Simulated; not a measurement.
# Vibrational modes of CdPS₃

CdPS₃, monoclinic, space group C2/m (No. 12). Drawn are three of the zone-centre modes. The arrows give direction and relative size of each atom's displacement. Modes computed with LDA by linear response (a plane-wave cutoff of 420 eV and 6 × 6 × 4 k-points), at the computed lattice constants.

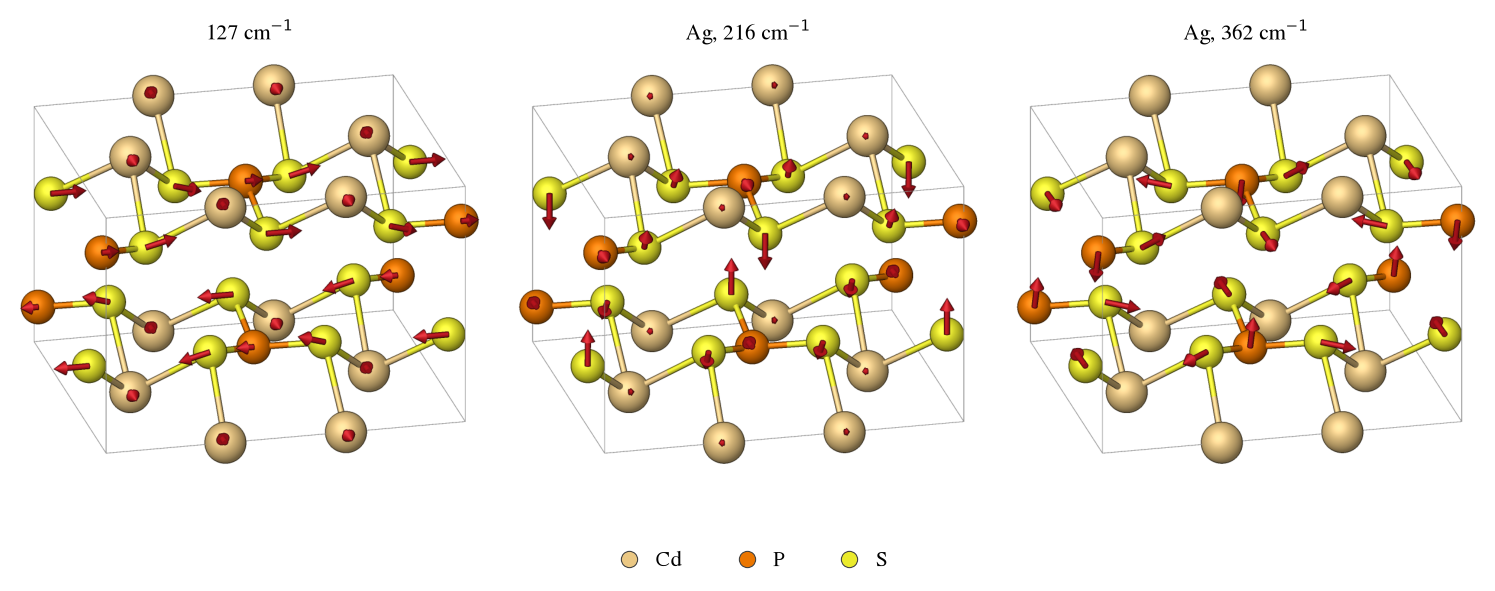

The mode at 127 cm⁻¹: S has 69 % of the kinetic energy. The Ag mode at 216 cm⁻¹: S has 82 % of the kinetic energy. The Ag mode at 362 cm⁻¹: only P and S atoms move.

Run time: 11 min on 4 threads of Intel Xeon at 2.50GHz (Skylake/Cascade Lake), shared host (DFPT phonons, LDA, CdPS3, 10 atoms, k-mesh 6×6×4, cutoff 420 eV).
